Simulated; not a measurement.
# Travelling and decaying states in TlF

TlF (space group Fm3̄m, No. 225); a = 5.548 Å. The states were computed for this cell by PBE. Shown are waves along the normal of the (111) plane, without any component across it: on the right those that travel, on the left how fast the others decay. Energies count from the highest filled level.

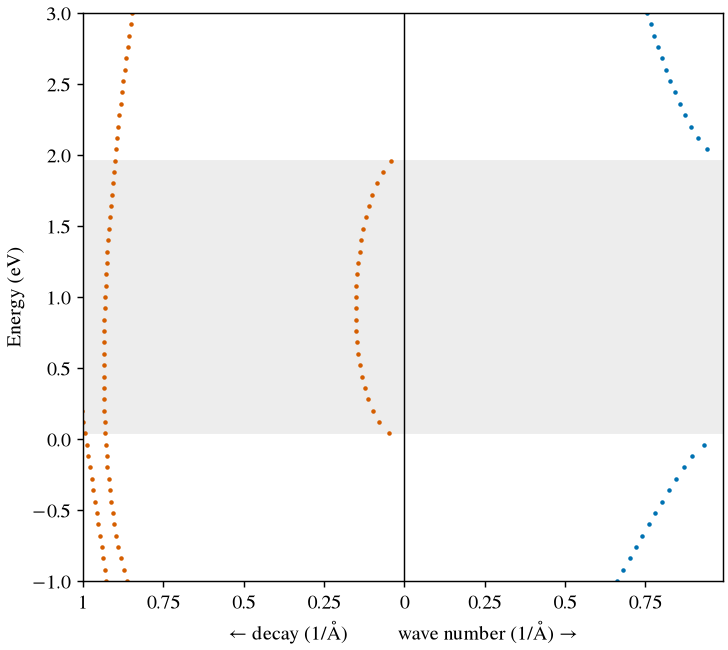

In the shaded range no wave travels along this direction; there every state dies off. The slowest one falls off by a factor e over 6.6 Å where it decays the fastest, 0.9 eV above the lower edge of that range. The chance to tunnel goes with the square of the amplitude: a layer 1.0 nm thick passes of the order of exp(−2 × 0.15 × 10) = 0.05 of the waves at that energy. PBE makes the gap too small as a rule, and with it the decay. Whether TlF takes this structure at room conditions isn't tested here.

Run time: 26 s on 2 threads of Arm Neoverse N1, overloaded host (SCF and transmission, PBE, TlF, 2 atoms, k-mesh 8×8×8, cutoff 420 eV).
